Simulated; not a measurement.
# Birefringence of BiTeI

BiTeI in the trigonal space group P3m1, a = 4.262 Å and c = 6.584 Å. The run used r²SCAN, for independent particles, on a mesh of 9 × 9 × 5 k-points with the bands interpolated in between.

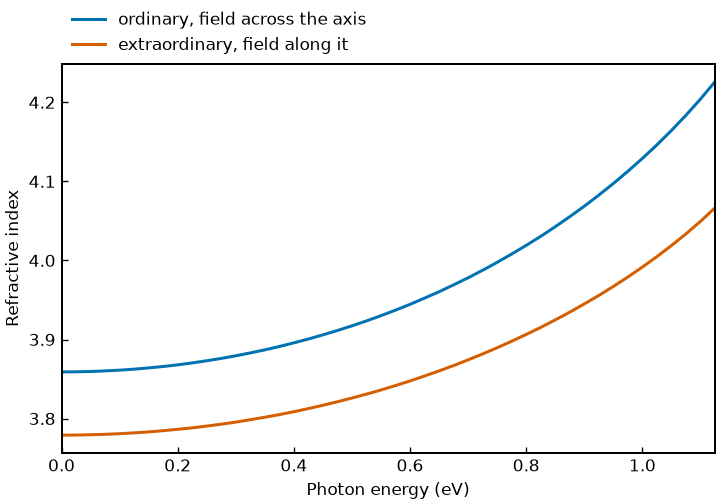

In this calculation the crystal is optically negative below the gap: light polarised along the optic axis sees the lower index, and the difference far below the gap is −0.080. At 1.1 eV, just below the smallest vertical gap of 1.28 eV, it is −0.155. Local fields are left out. They act differently on the two directions and can change the difference.

Two errors of the gap work against each other: r²SCAN as a rule makes it too small, and leaving out spin–orbit coupling, which is sizeable for Bi, I and Te, as a rule makes it too large.

Cost of the run (SCF, optical response and bands, r2SCAN, BiTeI, 3 atoms, k-mesh 6×6×4, cutoff 500 eV, dense mesh 9×9×5): 70 s of wall time on 4 threads of Intel Xeon Platinum 8488C (Sapphire Rapids), shared host.
